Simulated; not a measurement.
# Neighbours in LiHS, shell by shell

LiHS, orthorhombic, space group Pmc2₁ (No. 26), with a = 6.107 Å, b = 3.865 Å and c = 7.731 Å. The picture shows the structure after relaxing cell and atoms with PBEsol.

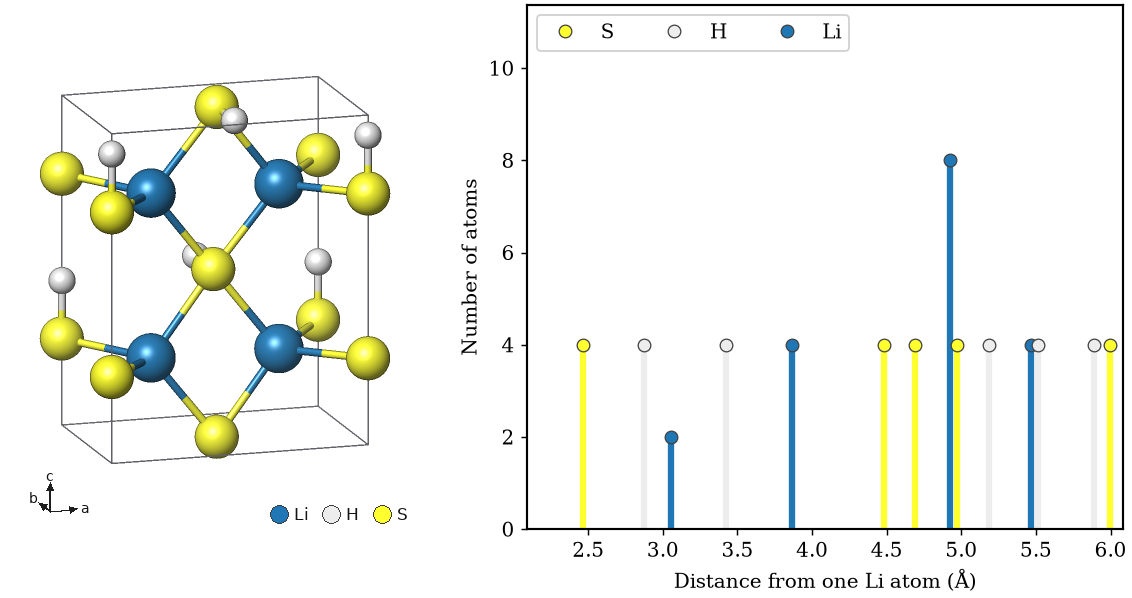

Counting outward from one Li, the atoms come in shells: 4 S at 2.47 Å, 4 H at 2.88 Å, 2 Li at 3.05 Å and 4 H at 3.42 Å. These are the distances at which a pair distribution function of the crystal peaks. The nearest other Li atoms lie 3.05 Å away, 1.24 times as far as the first shell.

| distance (Å) | element | atoms |
| --- | --- | --- |
| 2.466 | S | 4 |
| 2.876 | H | 4 |
| 3.054 | Li | 2 |
| 3.425 | H | 4 |
| 3.865 | Li | 4 |
| 4.479 | S | 4 |
| 4.689 | S | 4 |
| 4.926 | Li | 8 |
| 4.973 | S | 4 |
| 5.189 | H | 4 |
| 5.466 | Li | 4 |
| 5.512 | H | 4 |
| 5.890 | H | 4 |
| 5.997 | S | 4 |

Whether LiHS takes this structure at room conditions isn't tested here.

Cost of the run (cell relaxation, PBEsol, LiHS, 12 atoms, k-mesh 5×7×4, cutoff 420 eV): 45 s of wall time on 1 thread of Intel Xeon Platinum 8559C (Emerald Rapids), shared host.
